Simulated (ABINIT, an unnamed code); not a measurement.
# A GW chain in ABINIT: TlCl (Fm-3m), part 2 of 2

How does a plane-wave GW calculation on TlCl (Fm-3m) run from the first input to the gap?

ABINIT 10.8.3; LDA and many-body steps on it, plane waves. Known limits of the many-body steps: not at the basis limit; exchange with frozen shells missing; no spin-orbit coupling.

So far. Step 2 (Ground state): The gap is direct, at (0.500, 0.000, 0.000). Step 3 (Bands along the symmetry lines): The gap is 2.176 eV, as in the run before at this level.

## 4. Empty states on the mesh, 4×4×4 mesh, 217 bands

Level of this step: DFT, LDA, plane waves, norm-conserving pseudopotentials (ABINIT).

The sums over transitions need many empty states on a uniform mesh; this step solves for them.

Input file run.abi:

```
acell 3*1.0 Angstrom
rprim 
  0.000000000000 3.219550764400 3.219550764400
  3.219550764400 0.000000000000 3.219550764400
  3.219550764400 3.219550764400 0.000000000000
ntypat 2
znucl 81 17
natom 2
typat 1 2
xred 
  0.000000000000 0.000000000000 0.000000000000
  0.500000000000 0.500000000000 0.500000000000
pp_dirpath "pseudos"
pseudos "Tl.upf, Cl.upf"
ecut 27
ngkpt 4 4 4
nshiftk 1
shiftk 0 0 0
kptopt 1
chksymbreak 0
irdden 1
istwfk *1
nband 217
prtvol 0
optdriver 6
gwr_task "HDIAGO"
paral_kgb 0
occopt 1
indata_prefix "in"
outdata_prefix "out"
tmpdata_prefix "tmp"
```

Started as:

```console
OMP_NUM_THREADS=1 mpirun -n 4 abinit run.abi > log
```

Numbers of over 12 decimals in the logs are rounded to 6 here.

The log of the run:

```text
[banner, memory and clock lines left out]
.Version 10.8.3 of ABINIT. v10.8.2 released Aug 2026.

 Symmetries : space group Fm -3 m (#225); Bravais cF (face-center cubic)
[... echo of the input left out ...]
== DATASET  1 ==================================================================
-   mpi_nproc: 4, omp_nthreads: 1 (-1 if OMP is not activated)

--- !DatasetInfo
iteration_state: {dtset: 1, }
dimensions: {natom: 2, nkpt: 8, mband: 217, nsppol: 1, nspinor: 1, nspden: 1, mpw: 3042, }
cutoff_energies: {ecut:  27.0, pawecutdg:  -1.0, }
electrons: {nelect:   2.00000000E+01, charge:   0.00000000E+00, occopt:   1.00000000E+00, tsmear:   1.00000000E-02, }

.Using double precision arithmetic; gwpc =  8

- Reading GS density from: in_DEN

--- Pseudopotential description ------------------------------------------------
- Tl Generated using ONCVPSP code by D. R. Hamann
- 81.00000  13.00000  180309                  znucl, zion, pspdat
12 -1012 2 -1 1936                            pspcod,pspxc,lmax,lloc,mmax
     nproj     2     2     2
  pspatm : epsatm=   37.12709760
         --- l  ekb(1:nproj) -->
             0    7.026347    0.979571
             1    4.202812    0.840368
             2   -2.707195   -0.592381
 pspatm: atomic psp has been read  and splines computed

- Cl Generated using ONCVPSP code by D. R. Hamann
- 17.00000   7.00000  180309                  znucl, zion, pspdat
12 -1012 2 -1 1016                            pspcod,pspxc,lmax,lloc,mmax
     nproj     2     2     2
  pspatm : epsatm=    8.88507506
         --- l  ekb(1:nproj) -->
             0    8.195043    0.715728
             1    3.854313    1.104197
             2   -2.920207   -0.831515
 pspatm: atomic psp has been read  and splines computed

   9.20243453E+02                                ecore*ucvol(ha*bohr**3)

 Total charge density [el/Bohr^3]
)     Maximum=    6.9719E-01  at reduced coord.    0.0667    0.8889    0.9778
)     Minimum=    3.4601E-04  at reduced coord.    0.0000    0.0000    0.0000
   Integrated=    2.0000E+01

 === KS gaps after direct diagonalization ===
 Direct band gap semiconductor
 Fundamental gap:     2.175 (eV)
   VBM:     0.742 (eV) at k: [ 5.0000E-01,  0.0000E+00,  0.0000E+00]
   CBM:     2.917 (eV) at k: [ 5.0000E-01,  0.0000E+00,  0.0000E+00]
 Direct gap:         2.175 (eV) at k: [ 5.0000E-01,  0.0000E+00,  0.0000E+00]

== END DATASET(S) ==============================================================

 -outvars: echo values of variables after computation  --------
           etotal      0.0000000000E+00
            nband         217
             nkpt           8
          spgroup         225
 [... the other variables as echoed above ...]

 Calculation completed.
```

Numbers from this step:

```yaml
gap: 2.175 eV
k_of_the_valence_top: 0.5, 0, 0
k_of_the_conduction_bottom: 0.5, 0, 0
least_direct_gap: 2.175 eV
k_points_computed: 8
lowest_point_of_the_top_converged_band_above_the_valence_top: 112.7989 eV
```

On this mesh the gap is 2.175 eV.

## 5. Screening, 4×4×4 mesh, 209 bands, screening to 217.7 eV

The RPA dielectric matrix is built and inverted for each q.

This step: RPA screening on LDA, plane waves, norm-conserving pseudopotentials.

Edit run.abi of step 4 so:

```diff
@@ -20,10 +20,11 @@
 chksymbreak 0
-irdden 1
 istwfk *1
-nband 217
-prtvol 0
-optdriver 6
-gwr_task "HDIAGO"
-paral_kgb 0
 occopt 1
+irdwfk 1
+optdriver 3
+nband 209
+ecuteps 8
+inclvkb 2
+awtr 1
+symchi 1
 indata_prefix "in"
```

The log of the run:

```text
.Version 10.8.3 of ABINIT. v10.8.2 released Aug 2026.

 Symmetries : space group Fm -3 m (#225); Bravais cF (face-center cubic)
[... echo of the input left out ...]
== DATASET  1 ==================================================================
-   mpi_nproc: 4, omp_nthreads: 1 (-1 if OMP is not activated)

--- !DatasetInfo
iteration_state: {dtset: 1, }
dimensions: {natom: 2, nkpt: 8, mband: 209, nsppol: 1, nspinor: 1, nspden: 1, mpw: 3042, }
cutoff_energies: {ecut:  27.0, pawecutdg:  -1.0, }
electrons: {nelect:   2.00000000E+01, charge:   0.00000000E+00, occopt:   1.00000000E+00, tsmear:   1.00000000E-02, }

 SCREENING: Calculation of the susceptibility and dielectric matrices

 Based on a program developped by R.W. Godby, V. Olevano, G. Onida, and L. Reining.
 Incorporated in ABINIT by V. Olevano, G.-M. Rignanese, and M. Torrent.
.Using double precision arithmetic ; gwpc =  8

[... cell and pseudopotentials left out ...]
--------------------------------------------------------------------------------

 ==== K-mesh for the wavefunctions ====
 Number of points in the irreducible wedge :     8
[... list of points left out ...]
 Together with 48 symmetry operations and time-reversal symmetry
 yields    64 points in the full Brillouin Zone.

 ==== Q-mesh for the screening function ====
 Number of points in the irreducible wedge :     8
[... list of points left out ...]
 Together with 48 symmetry operations and time-reversal symmetry
 yields    64 points in the full Brillouin Zone.

 setmesh: FFT mesh size selected  =    32x   32x   32
          total number of points  =        32768

 vcoul_init : cutoff-mode = AUXILIARY_FUNCTION
 q-points for optical limit:   1
     1)      0.000010    0.000020    0.000030

- screening: taking advantage of time-reversal symmetry
- Maximum band index for partially occupied states nbvw = 10
- Remaining bands to be divided among processors   nbcw = 199
- Number of bands treated by each node ~49

 Number of electrons calculated from density =   20.0000; Expected =   20.0000
 average of density, n =  0.044404
 r_s =    1.7519
 omega_plasma =   20.3266 [eV]

 calculating chi0 at frequencies [eV] :
  1    0.000000E+00    0.000000E+00
  2    0.000000E+00    2.032658E+01

--------------------------------------------------------------------------------
  q-point number  1        q = ( 0.000000, 0.000000, 0.000000) [r.l.u.]
--------------------------------------------------------------------------------
[... chi0 elements left out ...]
 For q-point:  0.000010 0.000020 0.000030
  dielectric constant =   4.5207
  dielectric constant without local fields =   5.5581

  Average fulfillment of the sum rule on Im[epsilon] for q-point    1 :    115.48  [%]
[... wings left out ...]
  q-point number  2        q = ( 0.250000, 0.000000, 0.000000) [r.l.u.]
--------------------------------------------------------------------------------
[... chi0 elements left out ...]
  Average fulfillment of the sum rule on Im[epsilon] for q-point    2 :    139.97  [%]

 [... 6 further q-points ...]
```

This step gave:

```yaml
eps_infinity_with_local_fields_on_this_mesh_along_the_program_s_q_direction: 4.521
the_same_without_local_fields: 5.558
plasma_frequency: 20.33 eV
plane_waves_in_the_screening_matrix: 531
```

Local fields lower ε∞ by 19 %.

## 6. Self-energy, 4×4×4 mesh, 209 bands, screening to 217.7 eV

The self-energy is evaluated for the states that the input lists, and the levels follow from it, in one-shot runs by the linearised quasiparticle equation.

This step: G0W0 on LDA, plane waves, norm-conserving pseudopotentials.

Edit run.abi of step 5 so:

```diff
@@ -23,8 +23,17 @@
 irdwfk 1
-optdriver 3
+optdriver 4
 nband 209
+gwcalctyp 0
+ecutsigx 27
+symsigma 1
+nkptgw 2
+kptgw 
+  0.5000000000 0.0000000000 0.0000000000
+  0.0000000000 0.0000000000 0.0000000000
+bdgw 
+  8 13
+  8 13
 ecuteps 8
-inclvkb 2
-awtr 1
-symchi 1
+irdscr 1
+ppmodel 1
 indata_prefix "in"
```

The log of the run:

```text
.Version 10.8.3 of ABINIT. v10.8.2 released Aug 2026.

 Symmetries : space group Fm -3 m (#225); Bravais cF (face-center cubic)
[... echo of the input left out ...]
== DATASET  1 ==================================================================
-   mpi_nproc: 4, omp_nthreads: 1 (-1 if OMP is not activated)

--- !DatasetInfo
iteration_state: {dtset: 1, }
dimensions: {natom: 2, nkpt: 8, mband: 209, nsppol: 1, nspinor: 1, nspden: 1, mpw: 3042, }
cutoff_energies: {ecut:  27.0, pawecutdg:  -1.0, }
electrons: {nelect:   2.00000000E+01, charge:   0.00000000E+00, occopt:   1.00000000E+00, tsmear:   1.00000000E-02, }

 SIGMA: Calculation of the GW corrections

 Based on a program developped by R.W. Godby, V. Olevano, G. Onida, and L. Reining.
 Incorporated in ABINIT by V. Olevano, G.-M. Rignanese, and M. Torrent.
.Using double precision arithmetic ; gwpc =  8

[... cell and pseudopotentials left out ...]
--------------------------------------------------------------------------------

 ==== K-mesh for the wavefunctions ====
 Number of points in the irreducible wedge :     8
[... list of points left out ...]
 Together with 48 symmetry operations and time-reversal symmetry
 yields    64 points in the full Brillouin Zone.

 ==== Q-mesh for screening function ====
 Number of points in the irreducible wedge :     8
[... list of points left out ...]
 Together with 48 symmetry operations and time-reversal symmetry
 yields    64 points in the full Brillouin Zone.

 vcoul_init : cutoff-mode = AUXILIARY_FUNCTION
 q-points for optical limit:   1
     1)      0.000010    0.000020    0.000030
 setmesh: FFT mesh size selected  =    45x   45x   45
          total number of points  =        91125

 Number of electrons calculated from density =   20.0000; Expected =   20.0000
 average of density, n =  0.044404
 r_s =    1.7519
 omega_plasma =   20.3266 [eV]

 === KS Band Gaps ===
  >>>> For spin  1
   Minimum direct gap =   2.1755 [eV], located at k-point      :   0.5000  0.0000  0.0000
   Fundamental gap    =   2.1755 [eV], Top of valence bands at :   0.5000  0.0000  0.0000
                                       Bottom of conduction at :   0.5000  0.0000  0.0000
 SIGMA fundamental parameters:
 PLASMON POLE MODEL  1
 number of plane-waves for SigmaX                 2975
 number of plane-waves for SigmaC and W            531
 number of plane-waves for wavefunctions          2975
 number of bands                                   209
 number of independent spin polarizations            1
 number of spinorial components                      1
 number of k-points in IBZ                           8
 number of q-points in IBZ                           8
 number of symmetry operations                      48
 number of k-points in BZ                           64
 number of q-points in BZ                           64
 number of frequencies for dSigma/dE                 9
 frequency step for dSigma/dE [eV]                0.25
 number of omega for Sigma on real axis              0
 max omega for Sigma on real axis  [eV]           0.00
 zcut for avoiding poles [eV]                     0.10

 EPSILON^-1 parameters (SCR file):
 dimension of the eps^-1 matrix on file            531
 dimension of the eps^-1 matrix used               531
 number of plane-waves for wavefunctions          2975
 number of bands                                   209
 number of q-points in IBZ                           8
 number of frequencies                               2
 number of real frequencies                          1
 number of imag frequencies                          1

 matrix elements of self-energy operator (all in [eV])

 Perturbative Calculation

--- !SelfEnergy_ee
iteration_state: {dtset: 1, }
kpoint     : [   0.500,    0.000,    0.000, ]
spin       : 1
KS_gap     :    2.175
QP_gap     :    3.942
Delta_QP_KS:    1.767
data: !SigmaeeData |
     Band     E0 <VxcDFT>   SigX SigC(E0)      Z dSigC/dE  Sig(E)    E-E0       E
        8  -0.881 -13.991 -18.257   2.606   0.767  -0.304 -15.265  -1.274  -2.155
        9  -0.881 -13.991 -18.257   2.606   0.767  -0.304 -15.265  -1.274  -2.155
       10   0.742 -14.388 -17.213   1.180   0.787  -0.270 -15.682  -1.295  -0.553
       11   2.917  -8.435  -5.073  -2.793   0.830  -0.205  -7.963   0.472   3.389
       12   5.337  -9.489  -5.756  -2.960   0.824  -0.214  -8.853   0.636   5.973
       13   5.337  -9.489  -5.756  -2.960   0.824  -0.214  -8.853   0.636   5.973

--- !SelfEnergy_ee
iteration_state: {dtset: 1, }
kpoint     : [   0.000,    0.000,    0.000, ]
spin       : 1
KS_gap     :    8.549
QP_gap     :   10.560
Delta_QP_KS:    2.011
data: !SigmaeeData |
     Band     E0 <VxcDFT>   SigX SigC(E0)      Z dSigC/dE  Sig(E)    E-E0       E
        8  -1.052 -13.665 -18.120   2.687   0.765  -0.306 -15.018  -1.353  -2.405
        9  -1.052 -13.665 -18.120   2.687   0.765  -0.306 -15.018  -1.353  -2.405
       10  -1.052 -13.665 -18.120   2.687   0.765  -0.306 -15.018  -1.353  -2.405
       11   7.496 -10.428  -6.253  -3.359   0.806  -0.240  -9.770   0.658   8.154
       12   7.496 -10.428  -6.253  -3.359   0.806  -0.240  -9.770   0.658   8.154
       13   7.496 -10.428  -6.253  -3.359   0.806  -0.240  -9.770   0.658   8.154

== END DATASET(S) ==============================================================
================================================================================

 -outvars: echo values of variables after computation  --------
           etotal      0.0000000000E+00
            nband         209
             nkpt           8
          spgroup         225
 [... the other variables as echoed above ...]

 Calculation completed.
```

Numbers from this step:

```yaml
g0w0_gap_on_the_points_computed: 3.942 eV
starting_gap_on_the_mesh: 2.175 eV
k_of_the_valence_top: 0.5, 0, 0
k_of_the_conduction_bottom: 0.5, 0, 0
z_at_the_valence_top: 0.787
z_at_the_conduction_bottom: 0.83
least_direct_g0w0_gap_on_the_computed_points: 3.942 eV
```

The gap on the mesh goes from 2.18 eV to 3.94 eV, a correction of +1.77 eV.

Limits: finite bands, cutoff and mesh; exchange with frozen shells missing; no spin-orbit coupling. v1 is the top filled band, c1 the lowest empty one. The levels before and after the correction (eV, zero at the valence-band top of each column):

```csv
,conduction bottom,valence top
Kohn-Sham,2.18,0.00
G0W0,3.94,0.00
```

```csv
,level,energy (eV)
Kohn-Sham,(0.5 0 0) v3-v2,-1.622
Kohn-Sham,(0.5 0 0) v1,0.000
Kohn-Sham,(0.5 0 0) c1,2.175
Kohn-Sham,(0.5 0 0) c2-c3,4.595
G0W0,(0.5 0 0) v3-v2,-1.602
G0W0,(0.5 0 0) v1,0.000
G0W0,(0.5 0 0) c1,3.942
G0W0,(0.5 0 0) c2-c3,6.526
```

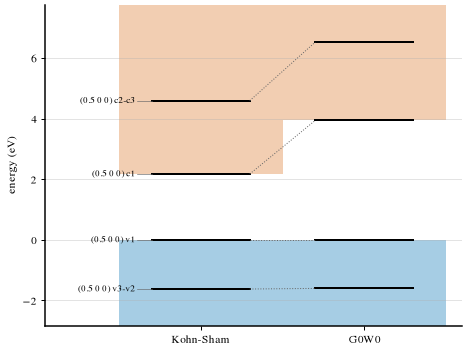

Levels before and after the correction. Shaded: valence and conduction bands.

## 8. What came out

```yaml
lda_gap: 2.18 eV, direct
g0w0_gap_on_the_mesh: 3.94 eV
gw_settings: 4×4×4 mesh, 209 bands, screening to 217.7 eV, Godby-Needs plasmon pole
known_limits: not at the basis limit; exchange with frozen shells missing; no spin-orbit coupling
```

In words: G0W0 moves the gap on the mesh from 2.18 eV to 3.94 eV (+1.77 eV), with Z of 0.79 and 0.83 at the edges. Local fields lower the RPA ε∞ on this mesh from 5.56 to 4.52. Only 2 of the mesh's irreducible points were corrected, so a valley elsewhere could overtake. The dearest step here is «screening». Bands and cutoff are finite, so the gap is not at the basis limit. The miss can reach some tenths of an eV and take either sign; the mesh is an error of its own. In the G0W0 run levels were corrected at 2 k points alone, so a gap called «on the mesh» is the least over those, and an edge elsewhere would be missed. Where an edge is built on 6p states of lead, bismuth or thallium, scalar-relativistic gaps usually stand too wide, by a few tenths to over one eV. The norm-conserving file of at least one element keeps a d shell over frozen s and p shells of the same row. Exchange with those shells is missing from the self-energy, an error of 0.3 to 0.9 eV in cases checked, whose sign depends on which edge lies on those atoms. The many-body steps are scalar-relativistic: spin-orbit coupling is not in them.

[Paths, hosts, dates, memory and timing lines, banners, echoed tables and standing remarks are left out of the program output.]

[Logs are printed without paths, hosts, clocks, repeated set-up lines and the standing remarks that a program may print on its own settings, such as how far it seeks lower states.]

[Runs of the session that timed out or met a known fault of the program may be left out.]

[Hosts, paths, dates, database ids (printed as entryN), source tags and the programs' standing remarks are cut or masked in the printed files.]

[G0W0 gaps are taken among the corrected bands and points alone; a level outside them can change the order at an edge.]

[Where the unnamed code stands beside ABINIT at settings called matched, ABINIT's density can come from a denser mesh and the files from another edition; pairs whose starting gaps differed by over 0.03 eV were left out, so agreement reads better than it is.]
